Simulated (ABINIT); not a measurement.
## A GW run on WSe2 (P6_3/mmc) in ABINIT, with inputs changed

A base run on WSe2 (P6_3/mmc), then changed inputs.

Method: PBE and many-body steps on it, plane waves, in ABINIT 10.8.3.

The database entry behind the starting cell differs from later determinations by our own check (a about 0.2 % long), so it need not match the best structure at ambient conditions.

## Step 1: The structure

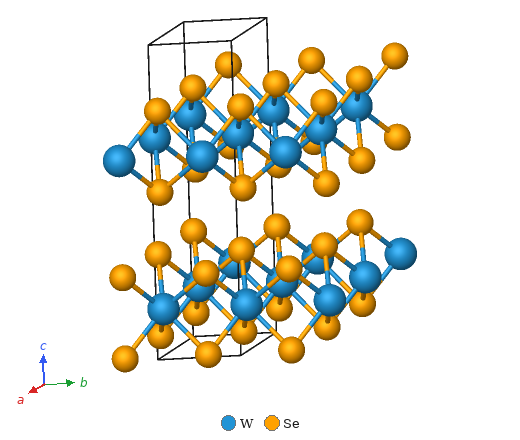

The cell as given, slightly off an axis (tungsten blue, selenium orange). 3×3×1 cells are drawn.

As a file:

```cif
data_structure
_symmetry_space_group_name_H-M 'P6_3/mmc'
_symmetry_Int_Tables_number 194
_cell_length_a 3.2900
_cell_length_b 3.2900
_cell_length_c 12.9700
_cell_angle_alpha 90.000
_cell_angle_beta 90.000
_cell_angle_gamma 120.000
_cell_volume 121.58
loop_
_atom_site_label
_atom_site_type_symbol
_atom_site_symmetry_multiplicity
_atom_site_Wyckoff_symbol
_atom_site_fract_x
_atom_site_fract_y
_atom_site_fract_z
_atom_site_occupancy
W1 W 2 c 0.33333 0.66667 0.25000 1
Se1 Se 4 f 0.33333 0.66667 0.62100 1
```

The cell and positions come from the Crystallography Open Database and are kept as given unless a step says otherwise. Spin-orbit coupling is left out unless a step names it.

## Step 2: Screening, 3×3×1 mesh, 137 bands, screening to 108.8 eV

This step: ABINIT 10.8.3; RPA screening on PBE, plane waves, norm-conserving pseudopotentials.

The RPA dielectric matrix is built and inverted for each q.

Input file run.abi:

```
acell 3*1.0 Angstrom
rprim 
  3.290000000028 -0.000000000007 0.000000000000
  -1.645000000008 2.849223578479 0.000000000000
  0.000000000000 0.000000000000 12.970000000000
ntypat 2
znucl 74 34
natom 6
typat 1 1 2 2 2 2
xred 
  0.333333333333 0.666666666667 0.250000000000
  0.666666666667 0.333333333333 0.750000000000
  0.333333333333 0.666666666667 0.621000000000
  0.666666666667 0.333333333333 0.121000000000
  0.333333333333 0.666666666667 0.879000000000
  0.666666666667 0.333333333333 0.379000000000
pp_dirpath "pseudos"
pseudos "W.upf, Se.upf"
ecut 58
ngkpt 3 3 1
nshiftk 1
shiftk 0 0 0
kptopt 1
chksymbreak 0
istwfk *1
occopt 1
irdwfk 1
optdriver 3
nband 137
ecuteps 4
inclvkb 2
awtr 1
symchi 1
indata_prefix "in"
outdata_prefix "out"
tmpdata_prefix "tmp"
```

On the command line:

```sh
$ OMP_NUM_THREADS=1 mpirun -n 4 abinit run.abi > log
```

The log of the run:

```text
.Version 10.8.3 of ABINIT. v10.8.2 released Aug 2026.

 Symmetries : space group P6_3/m m c (#194); Bravais hP (primitive hexag.)
[... echo of the input left out ...]
== DATASET  1 ==================================================================
-   mpi_nproc: 4, omp_nthreads: 1 (-1 if OMP is not activated)

--- !DatasetInfo
iteration_state: {dtset: 1, }
dimensions: {natom: 6, nkpt: 3, mband: 137, nsppol: 1, nspinor: 1, nspden: 1, mpw: 17365, }
cutoff_energies: {ecut:  58.0, pawecutdg:  -1.0, }
electrons: {nelect:   1.24000000E+02, charge:   0.00000000E+00, occopt:   1.00000000E+00, tsmear:   1.00000000E-02, }

 SCREENING: Calculation of the susceptibility and dielectric matrices

 Based on a program developped by R.W. Godby, V. Olevano, G. Onida, and L. Reining.
 Incorporated in ABINIT by V. Olevano, G.-M. Rignanese, and M. Torrent.
.Using double precision arithmetic ; gwpc =  8

[... cell and pseudopotentials left out ...]
--------------------------------------------------------------------------------

 ==== K-mesh for the wavefunctions ====
 Number of points in the irreducible wedge :     3
[... list of points left out ...]
 Together with 24 symmetry operations and time-reversal symmetry
 yields     9 points in the full Brillouin Zone.

 ==== Q-mesh for the screening function ====
 Number of points in the irreducible wedge :     3
[... list of points left out ...]
 Together with 24 symmetry operations and time-reversal symmetry
 yields     9 points in the full Brillouin Zone.

 setmesh: FFT mesh size selected  =    24x   24x  108
          total number of points  =        62208

 vcoul_init : cutoff-mode = AUXILIARY_FUNCTION
 q-points for optical limit:   1
     1)      0.000010    0.000020    0.000030

- screening: taking advantage of time-reversal symmetry
- Maximum band index for partially occupied states nbvw = 62
- Remaining bands to be divided among processors   nbcw = 75
- Number of bands treated by each node ~18

 Number of electrons calculated from density =  124.0000; Expected =  124.0000
 average of density, n =  0.151134
 r_s =    1.1646
 omega_plasma =   37.5005 [eV]

 calculating chi0 at frequencies [eV] :
  1    0.000000E+00    0.000000E+00
  2    0.000000E+00    3.750049E+01

--------------------------------------------------------------------------------
  q-point number  1        q = ( 0.000000, 0.000000, 0.000000) [r.l.u.]
--------------------------------------------------------------------------------
[... chi0 elements left out ...]
 For q-point:  0.000010 0.000020 0.000030
  dielectric constant =  18.7574
  dielectric constant without local fields =  20.9990

  Average fulfillment of the sum rule on Im[epsilon] for q-point    1 :     35.51  [%]
[... wings left out ...]
  q-point number  2        q = ( 0.333333, 0.000000, 0.000000) [r.l.u.]
--------------------------------------------------------------------------------
[... chi0 elements left out ...]
  Average fulfillment of the sum rule on Im[epsilon] for q-point    2 :     32.93  [%]

 [... 1 further q-points ...]
```

It took 92 s on 4 MPI ranks of Arm Neoverse V1, shared host; peak memory 2.4 GiB; 6.2 min of CPU time.

This step gave:

```yaml
eps_infinity_with_local_fields_on_this_mesh_along_the_program_s_q_direction: 18.76
the_same_without_local_fields: 21.00
plasma_frequency: 37.50 eV
plane_waves_in_the_screening_matrix: 317
```

Local fields lower ε∞ by 11 %. On a Γ-centred mesh this coarse the value itself is usually too large, while a short band sum pulls it down.

## Step 3: Base

The self-energy is evaluated for the states that the input lists, and the levels follow from it, in one-shot runs by the linearised quasiparticle equation.

This step: G0W0 on PBE, plane waves, norm-conserving pseudopotentials.

run.abi, as its differences from that of step 2:

```diff
@@ -27,8 +27,17 @@
 irdwfk 1
-optdriver 3
+optdriver 4
 nband 137
+gwcalctyp 0
+ecutsigx 58
+symsigma 1
+nkptgw 2
+kptgw 
+  0.0000000000 0.0000000000 0.0000000000
+  0.3333333333 0.3333333333 0.0000000000
+bdgw 
+  61 64
+  61 64
 ecuteps 4
-inclvkb 2
-awtr 1
-symchi 1
+irdscr 1
+ppmodel 1
 indata_prefix "in"
```

The log of the run:

```text
.Version 10.8.3 of ABINIT. v10.8.2 released Aug 2026.

 Symmetries : space group P6_3/m m c (#194); Bravais hP (primitive hexag.)
[... echo of the input left out ...]
== DATASET  1 ==================================================================
-   mpi_nproc: 4, omp_nthreads: 1 (-1 if OMP is not activated)

--- !DatasetInfo
iteration_state: {dtset: 1, }
dimensions: {natom: 6, nkpt: 3, mband: 137, nsppol: 1, nspinor: 1, nspden: 1, mpw: 17365, }
cutoff_energies: {ecut:  58.0, pawecutdg:  -1.0, }
electrons: {nelect:   1.24000000E+02, charge:   0.00000000E+00, occopt:   1.00000000E+00, tsmear:   1.00000000E-02, }

 SIGMA: Calculation of the GW corrections

 Based on a program developped by R.W. Godby, V. Olevano, G. Onida, and L. Reining.
 Incorporated in ABINIT by V. Olevano, G.-M. Rignanese, and M. Torrent.
.Using double precision arithmetic ; gwpc =  8

[... cell and pseudopotentials left out ...]
--------------------------------------------------------------------------------

 ==== K-mesh for the wavefunctions ====
 Number of points in the irreducible wedge :     3
[... list of points left out ...]
 Together with 24 symmetry operations and time-reversal symmetry
 yields     9 points in the full Brillouin Zone.

 ==== Q-mesh for screening function ====
 Number of points in the irreducible wedge :     3
[... list of points left out ...]
 Together with 24 symmetry operations and time-reversal symmetry
 yields     9 points in the full Brillouin Zone.

 vcoul_init : cutoff-mode = AUXILIARY_FUNCTION
 q-points for optical limit:   1
     1)      0.000010    0.000020    0.000030
 setmesh: FFT mesh size selected  =    40x   40x  180
          total number of points  =       288000

 Number of electrons calculated from density =  124.0000; Expected =  124.0000
 average of density, n =  0.151134
 r_s =    1.1646
 omega_plasma =   37.5005 [eV]

 === KS Band Gaps ===
  >>>> For spin  1
   Minimum direct gap =   1.5238 [eV], located at k-point      :   0.3333  0.3333  0.0000
   Fundamental gap    =   1.3302 [eV], Top of valence bands at :   0.0000  0.0000  0.0000
                                       Bottom of conduction at :   0.3333  0.3333  0.0000
 SIGMA fundamental parameters:
 PLASMON POLE MODEL  1
 number of plane-waves for SigmaX                17365
 number of plane-waves for SigmaC and W            317
 number of plane-waves for wavefunctions         17365
 number of bands                                   137
 number of independent spin polarizations            1
 number of spinorial components                      1
 number of k-points in IBZ                           3
 number of q-points in IBZ                           3
 number of symmetry operations                      24
 number of k-points in BZ                            9
 number of q-points in BZ                            9
 number of frequencies for dSigma/dE                 9
 frequency step for dSigma/dE [eV]                0.25
 number of omega for Sigma on real axis              0
 max omega for Sigma on real axis  [eV]           0.00
 zcut for avoiding poles [eV]                     0.10

 EPSILON^-1 parameters (SCR file):
 dimension of the eps^-1 matrix on file            317
 dimension of the eps^-1 matrix used               317
 number of plane-waves for wavefunctions         17365
 number of bands                                   137
 number of q-points in IBZ                           3
 number of frequencies                               2
 number of real frequencies                          1
 number of imag frequencies                          1

 matrix elements of self-energy operator (all in [eV])

 Perturbative Calculation

--- !SelfEnergy_ee
iteration_state: {dtset: 1, }
kpoint     : [   0.000,    0.000,    0.000, ]
spin       : 1
KS_gap     :    2.641
QP_gap     :    3.144
Delta_QP_KS:    0.503
data: !SigmaeeData |
     Band     E0 <VxcDFT>   SigX SigC(E0)      Z dSigC/dE  Sig(E)    E-E0       E
       61   8.758 -14.826 -17.379   2.645   0.805  -0.243 -14.752   0.074   8.832
       62   9.827 -16.046 -16.694   1.369   0.797  -0.255 -15.472   0.574  10.401
       63  12.468 -15.994 -11.310  -3.343   0.803  -0.245 -14.917   1.077  13.545
       64  12.468 -15.994 -11.310  -3.343   0.803  -0.245 -14.917   1.077  13.545

--- !SelfEnergy_ee
iteration_state: {dtset: 1, }
kpoint     : [   0.333,    0.333,    0.000, ]
spin       : 1
KS_gap     :    1.524
QP_gap     :    2.167
Delta_QP_KS:    0.644
data: !SigmaeeData |
     Band     E0 <VxcDFT>   SigX SigC(E0)      Z dSigC/dE  Sig(E)    E-E0       E
       61   9.388 -14.952 -16.073   1.654   0.796  -0.256 -14.527   0.425   9.812
       62   9.634 -15.594 -16.603   1.648   0.795  -0.257 -15.086   0.508  10.142
       63  11.158 -16.260 -11.196  -3.611   0.793  -0.261 -15.108   1.152  12.310
       64  11.158 -16.260 -11.196  -3.611   0.793  -0.261 -15.108   1.152  12.310

== END DATASET(S) ==============================================================
================================================================================

 -outvars: echo values of variables after computation  --------
           etotal      0.0000000000E+00
            nband         137
             nkpt           3
          spgroup         194
 [... the other variables as echoed above ...]

 Calculation completed.
```

Elapsed: 15 s, on 4 MPI ranks; peak memory 1.9 GiB.

Numbers from this step:

```
G0W0 gap on the points computed              : 1.909 eV
starting gap on the mesh                     : 1.330 eV
k of the valence top                         : 0, 0, 0
k of the conduction bottom                   : 0.3333, 0.3333, 0
Z at the valence top                         : 0.797
Z at the conduction bottom                   : 0.793
least direct G0W0 gap on the computed points : 2.168 eV
```

The gap on the mesh goes from 1.33 eV to 1.91 eV, a correction of +0.58 eV.

## Step 4: No symmetry in the self-energy

run.abi, as its differences from that of step 3:

```diff
@@ -31,3 +31,3 @@
 ecutsigx 58
-symsigma 1
+symsigma 0
 nkptgw 2
```

The log of the run:

```text
.Version 10.8.3 of ABINIT. v10.8.2 released Aug 2026.

 Symmetries : space group P6_3/m m c (#194); Bravais hP (primitive hexag.)
[... echo of the input left out ...]
== DATASET  1 ==================================================================
-   mpi_nproc: 4, omp_nthreads: 1 (-1 if OMP is not activated)

--- !DatasetInfo
iteration_state: {dtset: 1, }
dimensions: {natom: 6, nkpt: 3, mband: 137, nsppol: 1, nspinor: 1, nspden: 1, mpw: 17365, }
cutoff_energies: {ecut:  58.0, pawecutdg:  -1.0, }
electrons: {nelect:   1.24000000E+02, charge:   0.00000000E+00, occopt:   1.00000000E+00, tsmear:   1.00000000E-02, }

 SIGMA: Calculation of the GW corrections

 Based on a program developped by R.W. Godby, V. Olevano, G. Onida, and L. Reining.
 Incorporated in ABINIT by V. Olevano, G.-M. Rignanese, and M. Torrent.
.Using double precision arithmetic ; gwpc =  8

[... cell and pseudopotentials left out ...]
--------------------------------------------------------------------------------

 ==== K-mesh for the wavefunctions ====
 Number of points in the irreducible wedge :     3
[... list of points left out ...]
 Together with 24 symmetry operations and time-reversal symmetry
 yields     9 points in the full Brillouin Zone.

 ==== Q-mesh for screening function ====
 Number of points in the irreducible wedge :     3
[... list of points left out ...]
 Together with 24 symmetry operations and time-reversal symmetry
 yields     9 points in the full Brillouin Zone.

 vcoul_init : cutoff-mode = AUXILIARY_FUNCTION
 q-points for optical limit:   1
     1)      0.000010    0.000020    0.000030
 setmesh: FFT mesh size selected  =    40x   40x  180
          total number of points  =       288000

 Number of electrons calculated from density =  124.0000; Expected =  124.0000
[...]
number of omega for Sigma on real axis              0
 max omega for Sigma on real axis  [eV]           0.00
 zcut for avoiding poles [eV]                     0.10

 EPSILON^-1 parameters (SCR file):
 dimension of the eps^-1 matrix on file            317
 dimension of the eps^-1 matrix used               317
 number of plane-waves for wavefunctions         17365
 number of bands                                   137
 number of q-points in IBZ                           3
 number of frequencies                               2
 number of real frequencies                          1
 number of imag frequencies                          1

 matrix elements of self-energy operator (all in [eV])

 Perturbative Calculation

--- !SelfEnergy_ee
iteration_state: {dtset: 1, }
kpoint     : [   0.000,    0.000,    0.000, ]
spin       : 1
KS_gap     :    2.641
QP_gap     :    3.143
Delta_QP_KS:    0.502
data: !SigmaeeData |
     Band     E0 <VxcDFT>   SigX SigC(E0)      Z dSigC/dE  Sig(E)    E-E0       E
       61   8.758 -14.826 -17.379   2.645   0.805  -0.243 -14.752   0.074   8.832
       62   9.827 -16.046 -16.694   1.369   0.797  -0.255 -15.472   0.574  10.401
       63  12.468 -15.994 -11.310  -3.344   0.803  -0.245 -14.918   1.076  13.544
[...]
--- !SelfEnergy_ee
iteration_state: {dtset: 1, }
kpoint     : [   0.333,    0.333,    0.000, ]
spin       : 1
KS_gap     :    1.524
QP_gap     :    2.167
Delta_QP_KS:    0.644
data: !SigmaeeData |
     Band     E0 <VxcDFT>   SigX SigC(E0)      Z dSigC/dE  Sig(E)    E-E0       E
[...]
63  11.158 -16.260 -11.196  -3.611   0.793  -0.261 -15.108   1.152  12.310
       64  11.158 -16.260 -11.196  -3.611   0.793  -0.261 -15.108   1.152  12.310

== END DATASET(S) ==============================================================
================================================================================

 -outvars: echo values of variables after computation  --------
           etotal      0.0000000000E+00
            nband         137
             nkpt           3
          spgroup         194
 [... the other variables as echoed above ...]

 Calculation completed.
```

Run time: 27 s. Hardware: 4 MPI ranks; peak memory 1.9 GiB.

This step gave:

| Item | Value |
| --- | --- |
| G0W0 gap on the points computed | 1.909 eV |
| starting gap on the mesh | 1.330 eV |
| k of the valence top | 0, 0, 0 |
| k of the conduction bottom | 0.3333, 0.3333, 0 |
| Z at the valence top | 0.797 |
| Z at the conduction bottom | 0.793 |
| least direct G0W0 gap on the computed points | 2.168 eV |

Against G0W0 in ABINIT (3×3×1 mesh, 137 bands, screening to 108.8 eV, Godby-Needs plasmon pole), the gap moves by +0.000 eV.

## Step 5: Broadening of the poles

run.abi, as its differences from that of step 4:

```diff
@@ -31,3 +31,3 @@
 ecutsigx 58
-symsigma 0
+symsigma 1
 nkptgw 2
@@ -42,2 +42,3 @@
 ppmodel 1
+zcut 0.01 eV
 indata_prefix "in"
```

The log of the run:

```text
.Version 10.8.3 of ABINIT. v10.8.2 released Aug 2026.

 Symmetries : space group P6_3/m m c (#194); Bravais hP (primitive hexag.)
[... echo of the input left out ...]
== DATASET  1 ==================================================================
-   mpi_nproc: 4, omp_nthreads: 1 (-1 if OMP is not activated)

--- !DatasetInfo
iteration_state: {dtset: 1, }
dimensions: {natom: 6, nkpt: 3, mband: 137, nsppol: 1, nspinor: 1, nspden: 1, mpw: 17365, }
cutoff_energies: {ecut:  58.0, pawecutdg:  -1.0, }
[...]
Band     E0 <VxcDFT>   SigX SigC(E0)      Z dSigC/dE  Sig(E)    E-E0       E
[...]
63  11.158 -16.260 -11.196  -3.611   0.793  -0.261 -15.108   1.152  12.310
       64  11.158 -16.260 -11.196  -3.611   0.793  -0.261 -15.108   1.152  12.310

== END DATASET(S) ==============================================================
================================================================================

 -outvars: echo values of variables after computation  --------
           etotal      0.0000000000E+00
            nband         137
             nkpt           3
          spgroup         194
 [... the other variables as echoed above ...]

 Calculation completed.
```

Run time: 15 s. Hardware: 4 MPI ranks; peak memory 1.9 GiB.

This step gave:

- G0W0 gap on the points computed: 1.909 eV
- starting gap on the mesh: 1.330 eV
- k of the valence top: 0, 0, 0
- k of the conduction bottom: 0.3333, 0.3333, 0
- least direct G0W0 gap on the computed points: 2.168 eV

Against G0W0 in ABINIT (3×3×1 mesh, 137 bands, screening to 108.8 eV, Godby-Needs plasmon pole), the gap moves by +0.000 eV.

[end of part 1 of 3]

[Paths, hosts, dates, memory and timing lines, banners, echoed tables and standing remarks are left out of the program output.]

[Logs are printed without paths, hosts, clocks, repeated set-up lines and the standing remarks that a program may print on its own settings, such as how far it seeks lower states.]

[Runs of the session that timed out or met a known fault of the program may be left out.]

[Hosts, paths, dates, database ids (printed as entryN), source tags and the programs' standing remarks are cut or masked in the printed files.]

[G0W0 gaps are taken among the corrected bands and points alone; a level outside them can change the order at an edge.]

[Where the unnamed code stands beside ABINIT at settings called matched, ABINIT's density can come from a denser mesh and the files from another edition; pairs whose starting gaps differed by over 0.03 eV were left out, so agreement reads better than it is.]
